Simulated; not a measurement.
# Single-point calculation of TaS$_{2}$

The run: single-point calculation of TaS$_{2}$ (slab, 3 atoms in the cell). Method and program: DFT LDA, scalar-relativistic, plane waves, PAW, no spin polarisation.

The structure derives from an entry of the Crystallography Open Database. Figures and captions count atoms from 1; the log counts them from 0 in places.

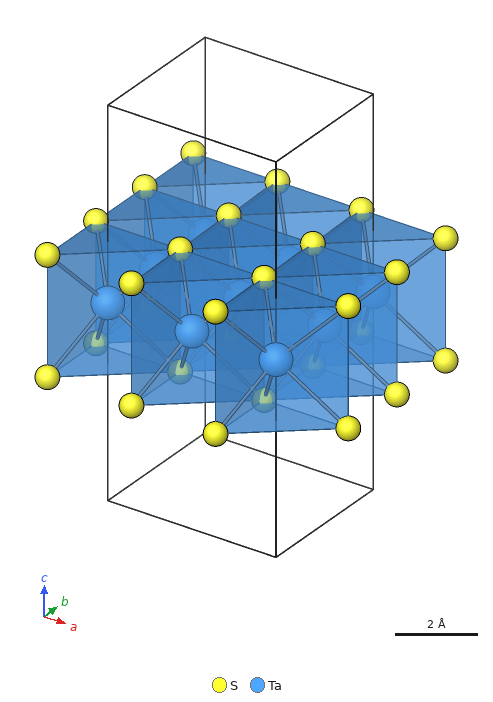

Figure 1. The structure (polyhedral view of the 2 × 2 repeat of the cell, with the vacuum cut short, seen slightly off an axis; polyhedra are completed across the faces of the cell).

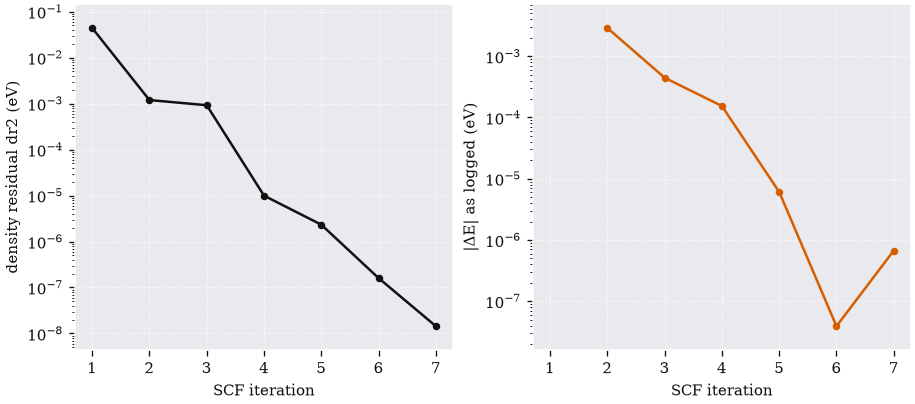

Figure 2. Convergence of the self-consistent field: density residual dr2 and size of the energy change against the SCF iteration. The residual falls at every step.

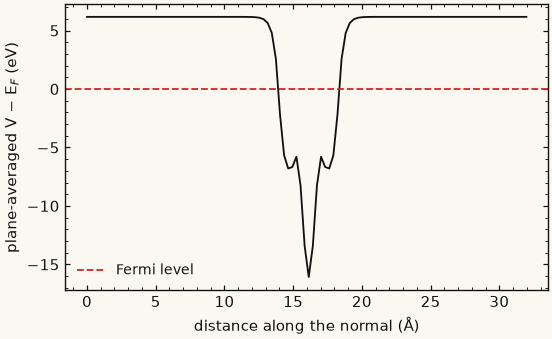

Figure 3. Plane average of the electrostatic potential energy of an electron across the cell, from the Fermi level. The vacuum level lies 6.17 eV above the Fermi level.

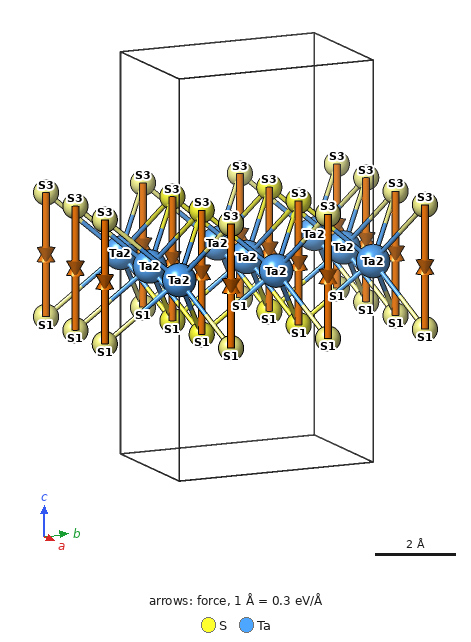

Figure 4. Forces on the atoms as orange arrows (ball-and-stick view of the 2 × 2 repeat of the cell, with the vacuum cut short, seen slightly off an axis; neighbours outside the cell are drawn fainter; atoms are numbered from 1 in the order of the input). The largest act on S1, S3 (0.54 eV/Å). The geometry is not a stationary point of this energy.

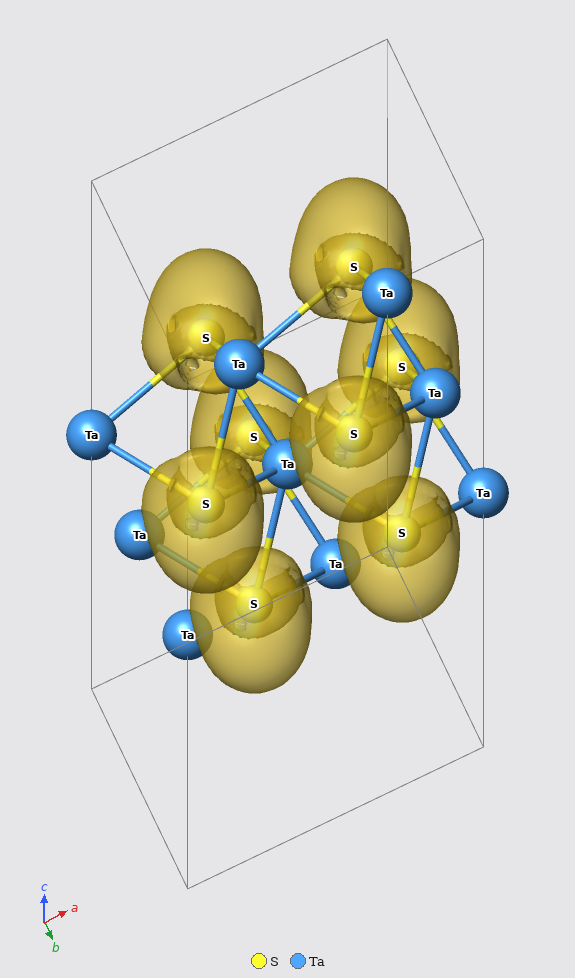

Figure 5. Isosurface of the electron localisation function at 0.8 (yellow), seen at an oblique angle. Only the valence region is drawn (cores and ρ < 0.01 e/Å³ removed). Sticks mark near contacts. Counts are for one cell; the picture repeats the cell along the surface. Profiles from the grid: Ta–S (2.47 Å): the ELF is about 0.45 at the midpoint. In a PAW calculation such maps are meaningful between the atoms, not at the nuclei.

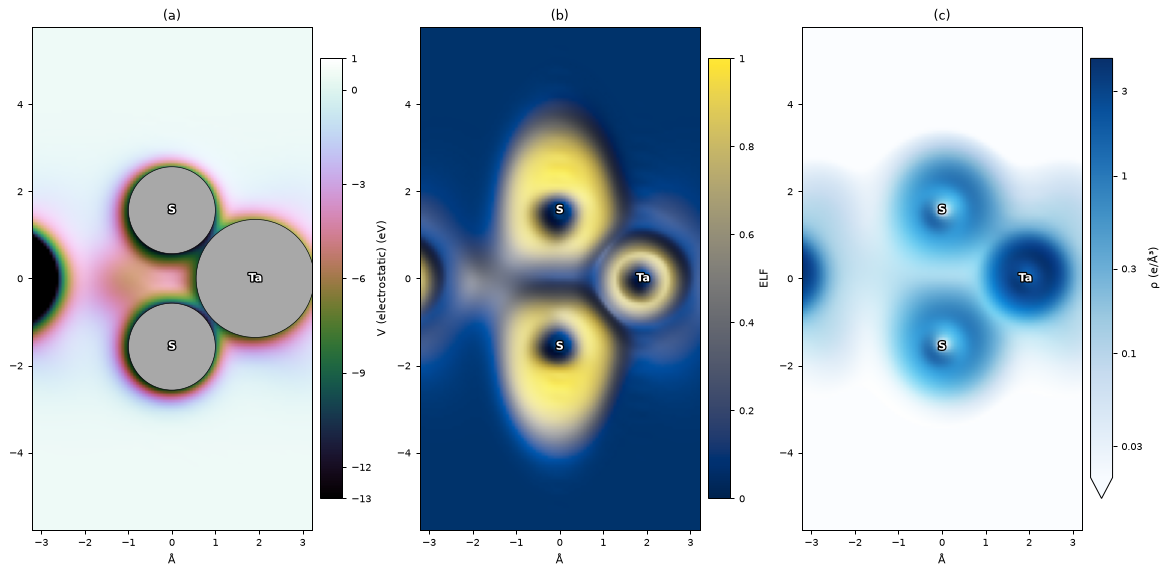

Figure 6. (a) electrostatic potential (local pseudopotential plus Hartree) felt by an electron; (b) ELF; (c) valence charge density (pseudo) on the (110) plane of the calculation cell, a cut from vacuum to vacuum. Grey discs, where drawn, cover atomic cores. The section cuts through S and Ta sites. Ta–S (2.47 Å): ρ at the midpoint is about 0.54 e/Å³; the ELF is about 0.45 at the midpoint. The density dies away to nearly zero in the vacuum. The strong features right at Ta lie inside the PAW spheres (semicore, d or f shells) and say nothing about bonding.

The input that produced these results follows, with the program's output.

## The input
```yaml
crystal:
  lattice:
    - [3.3121463908, 0.0, 0.0]
    - [-1.6560731954, 2.8684029155, 0.0]
    - [0.0, 0.0, 32.2647014941]
  atoms:
    - { symbol: S, position: [0.6666666667, 0.3333333333, 0.4514492687] }
    - { symbol: Ta, position: [0.0, 0.0, 0.5] }
    - { symbol: S, position: [0.6666666667, 0.3333333333, 0.5485507313] }
  periodic: [true, true, false]
basis:
  ecutwfc: 420
kpoints:
  mp_grid: { grid: [15, 15, 1] }
  band_path:
    path:
      - [0.0, 0.0, 0.0]
      - [0.05, 0.0, 0.0]
      - [0.1, 0.0, 0.0]
      - [0.15, 0.0, 0.0]
      - [0.2, 0.0, 0.0]
      - [0.25, 0.0, 0.0]
      - [0.3, 0.0, 0.0]
      - [0.35, 0.0, 0.0]
      - [0.4, 0.0, 0.0]
      - [0.45, 0.0, 0.0]
      - [0.5, 0.0, 0.0]
      - [0.4833333333, 0.0333333333, 0.0]
      - [0.4666666667, 0.0666666667, 0.0]
      - [0.45, 0.1, 0.0]
      - [0.4333333333, 0.1333333333, 0.0]
      - [0.4166666667, 0.1666666667, 0.0]
      - [0.4, 0.2, 0.0]
      - [0.3833333333, 0.2333333333, 0.0]
      - [0.3666666667, 0.2666666667, 0.0]
      - [0.35, 0.3, 0.0]
      - [0.3333333333, 0.3333333333, 0.0]
      - [0.3, 0.3, 0.0]
      - [0.2666666667, 0.2666666667, 0.0]
      - [0.2333333333, 0.2333333333, 0.0]
      - [0.2, 0.2, 0.0]
      - [0.1666666667, 0.1666666667, 0.0]
      - [0.1333333333, 0.1333333333, 0.0]
      - [0.1, 0.1, 0.0]
      - [0.0666666667, 0.0666666667, 0.0]
      - [0.0333333333, 0.0333333333, 0.0]
    npoints: 1
hamiltonian:
  xc: lda
scf:
  occupations: { method: gaussian, width: 0.1 }
  n_extra_bands: 6
output:
  forces: true
  stress: true
  eigenvalues: true
  write_density: true
  write_potential: true
  elf: true
  volumetric_format: npy
```

Command:
```bash
dft run input.yaml --threads 2 --pin off --max-ram 5120MiB --backend cpu --events-out ev --progress --plain --runs-dir out
```

## Output
```
scf.n_extra_bands = 6 over 13 filled bands (N_el = 25.0): the run solves 19 bands
Engine: dft, x86_64-unknown-linux-gnu
Pseudopotentials: kind: paw
Pseudopotential: S, paw, valence charge 6, recommended cutoff 420 eV (normal), S.paw
Pseudopotential: Ta, paw, valence charge 13, recommended cutoff 420 eV (normal), Ta.paw
Functional definition: SPW92
  exchange = slater_x
  correlation = pw_c
Crystal: 3 atoms, lattice volume = 306.533 Å³
Basis set: ecut = 420 eV, 6071 PW (Γ)
Bands: 19, of which v1, the nominal top of the filled ones, is band 13 counted from 1 (12 counted from 0)
Symmetry: 12 space group operations
Space group: P-6m2 (ITA 187), of the structure as read, at distance tolerance 6.7e-5 Å
k-points: 27 of 225 (time reversal used)
Non-local potential: S, projectors of the file, l = 0: 2, l = 1: 2, l = 2: 2
Non-local potential: Ta, projectors of the file, l = 0: 3, l = 1: 2, l = 2: 2, l = 3: 1
PAW form: soft (Blöchl's): semilocal exchange-correlation on the pseudo side does not see the compensation charge
PAW frozen core: S, regenerated for the run's functional, and the local potential with it (the file was generated under x = pbe(κ = 0.804, μ = 0.2195149727645171), c = pbe(β = 0.06672455060314922))
PAW frozen core: Ta, regenerated for the run's functional, and the local potential with it (the file was generated under x = pbe(κ = 0.804, μ = 0.2195149727645171), c = pbe(β = 0.06672455060314922))
PAW one-centre angular grid: S, 110 points (default); XC on 64 Gauss nodes
PAW one-centre angular grid: Ta, 590 points (default); XC on 64 Gauss nodes
Initial density: superposition of atomic densities (neutral atoms: chi_scale 0, normalization atom), corrected by the library's trained network
Initial wavefunctions: pseudopotential atomic-orbital guess
Functional: x = slater, c = lda
SCF iter   1: F=—  HF=-11424.884804 eV  |F-HF|=—  |Δ(HF+E_count)|=         —  Δρ=3.17e-3  dr2=4.40e-2  ethr=1.77e-3  ⟨swp⟩=14.6  Hψ=5107  notcnv=0
preconditioner: auto → LDOS  [metal: Δε(μ)=0.093 eV  Ē_g=9.636 eV  σ=0.100 eV  W_gap=0.44  n_scr=18 (ndim 8)  ℏωp=8.7 eV  f_vac=0.782  D(μ)=2.23/eV (n_scr^D=10)  β→1.0]
SCF iter   2: F=—  HF=-11424.881903 eV  |F-HF|=—  |Δ(HF+E_count)|=   2.90e-3  Δρ=9.03e-4  dr2=1.19e-3  ethr=1.76e-4  ⟨swp⟩=2.8  Hψ=1159  notcnv=0  defer=44
SCF iter   3: F=—  HF=-11424.882350 eV  |F-HF|=—  |Δ(HF+E_count)|=   4.46e-4  Δρ=3.43e-4  dr2=9.19e-4  ethr=4.75e-6  ⟨swp⟩=3.5  Hψ=1067  notcnv=0  defer=44
SCF iter   4: F=—  HF=-11424.882196 eV  |F-HF|=—  |Δ(HF+E_count)|=   1.54e-4  Δρ=6.71e-5  dr2=9.94e-6  ethr=3.68e-6  ⟨swp⟩=2.6  Hψ=716  notcnv=0  defer=44
SCF iter   5: F=—  HF=-11424.882202 eV  |F-HF|=—  |Δ(HF+E_count)|=   6.08e-6  Δρ=2.20e-5  dr2=2.32e-6  ethr=3.97e-8  ⟨swp⟩=3.9  Hψ=1158  notcnv=0  defer=44
SCF iter   6: F=—  HF=-11424.882202 eV  |F-HF|=—  |Δ(HF+E_count)|=   3.90e-8  Δρ=8.07e-6  dr2=1.60e-7  ethr=9.27e-9  ⟨swp⟩=3.2  Hψ=922  notcnv=0  defer=44
SCF iter   7: F=-11424.882202 eV  HF=-11424.882202 eV  |F-HF|=9.76e-8  |Δ(HF+E_count)|=   6.72e-7  Δρ=2.67e-6  dr2=1.44e-8  ethr=4.00e-10  ⟨swp⟩=27.9  Hψ=6377  notcnv=0
SCF 1 converged in 7 iterations: F = -11424.882202 eV  dr2 = 1.44e-8
  greatest PAW one-centre occupation: 1.000 electrons in one spin orbital (limit 2), on the Ta atom at site 1 (counted from 0), in its partial waves of l = 0
NSCF: frozen V_eff on 30 k-points
WARN: The output density's exchange-correlation potential varies sharply where the density is thin. Do not read a vacuum level from v_tot or v_xc, or from such a field of the output density. On a cell that repeats whose density bears no net charge and no dipole along the vacuum's axis use v_es (v_loc + v_h of the components); under efield.dipole_correction with no amplitude use v_es + v_field, which holds any external_charges[].barrier, or the levels of the report's work_function block, which leave it out; under a non-zero efield.amplitude the vacuum is tilted and has no level; on a cell that repeats and bears such a dipole with no correction it is tilted too, and efield.dipole_correction with no amplitude gives each side of its ramp a level where efield: is served; in a cell that repeats whose density bears a net charge (total_charge, or a fill off its count) it is curved and has none; of a slab under crystal.periodic whose density bears no net charge use v_es, which has a level on each side, short of where the two are joined; of another it falls or rises all the way out and has none; of a slab beside external_charges read slab_vacuum_level instead, which it has where they leave it neutral. The grid or the basis barely resolves most such structure, and the values can differ between equally converged runs; as a rule a tighter scf.convergence.dr2_threshold does not remove it. Where the density itself ripples (under the LDA too) a higher basis.ecutwfc lessens it. The files hold the spikes' plane waves up to the density's cutoff. Files: v_tot_of_output_density and the like, and their columns of v_z.tsv (output.write_potential); v_xc_of_output_density and the like, and their columns of v_comp_z.tsv (output.write_potential_components). Measured: with its Gaussian average of σ = 0.25 Å subtracted twice, the exchange-correlation potential is over 0.1 eV at 70 of the grid points where the equally averaged density (valence and model cores) is under 1e-3 e/Å³, and 0.190 eV at the most among them, at an averaged density of 1.7e-5 e/Å³. The input density's (outcome.potential() and, of a run that writes arrays, v_tot and v_xc) is over 0.1 eV, so measured, at 103 points of its own thin density, 0.187 eV at the most. See output.write_potential in the manual, Limitations
SCF converged after 7 iterations
Free energy (F): -11424.882202 eV
Harris-Foulkes:  -11424.882202 eV  (|F-HF|=9.76e-8)
Internal energy: -11424.870983 eV  (E = F + TS)
E sigma→0 (E₀):  -11424.876593 eV
Entropy (-TS):   -0.011220 eV (-3.740 meV/atom)
Fermi energy:    -6.168468 eV
--- Per-component energies (eV) ---
  E_band       = -582.608677
  E_kinetic    = 580.785691
  E_local      = -40717.790149  (includes V_loc(G=0)·N_el)
  E_nonlocal   = 78.842743
  E_hartree    = 19992.231475
  E_xc         = -409.474665
  E_vxc        = -379.693908  (∫ρ·V_xc dr)
  E_paw        = -9286.491491  (= ΣΔE_a)
  E_vpaw       = -129.209933  (= ΣTr[D̂ρ^β])
  E_aug_tail   = 0.000150  (compensation charges beyond the density's cutoff)
  E_ewald      = 18336.459967
  E_core_change = 0.565298  (= ΣΔE_core)
  E_smearing   = -0.011220  (= −TS)
  E_closure    = -0.000000  (closes the sum)
  Σ components = -11424.882202   (vs F -11424.882202, Δ=0.00e0)
--- Forces (eV/Å), atoms counted from 1 ---
  atom   1  S      0.00000000    -0.00000000     0.53762854
  atom   2  Ta     0.00000000    -0.00000000     0.00000000
  atom   3  S      0.00000000    -0.00000000    -0.53762854
  max |Σ_I F_I| component: 1.85e-16 eV/Å
--- 2D stress c σ (N/m, compression-positive) ---
       -2.828342      -0.000000      -0.000000
       -0.000000      -2.828342       0.000000
        0.000000       0.000000       0.000000
  P = ½ c Tr σ = -2.8283 N/m
--- Band table (eV; the first three rows and the last of 27) ---
  k-point 0: bands = ["-74.0261", "-40.5570", "-40.4208", "-40.4208", "-20.1253", "-18.5507", "-11.7347", "-8.5212", "-8.5212", "-7.7029", "-7.3690", "-7.3690", "-5.1996", "-2.8509", "-2.8509", "-2.7603", "-2.7603", "-1.5062", "-0.3228"]
  k-point 1: bands = ["-74.0254", "-40.5543", "-40.4351", "-40.4240", "-20.0606", "-18.5310", "-11.6553", "-8.7214", "-8.4620", "-7.9817", "-7.4757", "-7.2203", "-5.2549", "-2.9014", "-2.8971", "-2.8050", "-2.7112", "-1.1937", "-0.2395"]
  k-point 2: bands = ["-74.0236", "-40.5467", "-40.4754", "-40.4333", "-19.8738", "-18.4740", "-11.4305", "-9.2189", "-8.4467", "-8.2952", "-7.7468", "-7.1493", "-5.4592", "-3.1164", "-2.9179", "-2.9078", "-2.3536", "-0.5044", "-0.0011"]
  k-point 26: bands = ["-74.0091", "-40.6637", "-40.6264", "-40.4869", "-18.0812", "-17.9048", "-11.1275", "-10.8350", "-10.0331", "-9.5431", "-8.8492", "-7.8874", "-5.4612", "-3.7565", "-1.9698", "-1.3957", "-0.2285", "0.8131", "1.0756"]
```

## Summary

- outcome: converged
- electrons treated: 25
- free energy: −11424.8822 eV
- work function, top face: 6.17 eV
- work function, bottom face: 6.17 eV
- Fermi energy: −6.168 eV
- gap on the k-point mesh: none (metallic)
- work function (upper face): 6.17 eV
- largest force (length of the vector): 0.538 eV/Å
- hardware: 2 threads of Intel Xeon (Sapphire Rapids), 64 GiB of memory available, shared host
- wall time: 10 s (CPU time 19 s)
- peak memory: 0.57 GiB

## Remarks

Warnings of the run: the exchange-correlation potential is rough where the density is thin. Spin–orbit coupling is left out, which matters for Ta. The cell holds an odd number of electrons but the run has no spin polarisation, so it comes out as a metal.
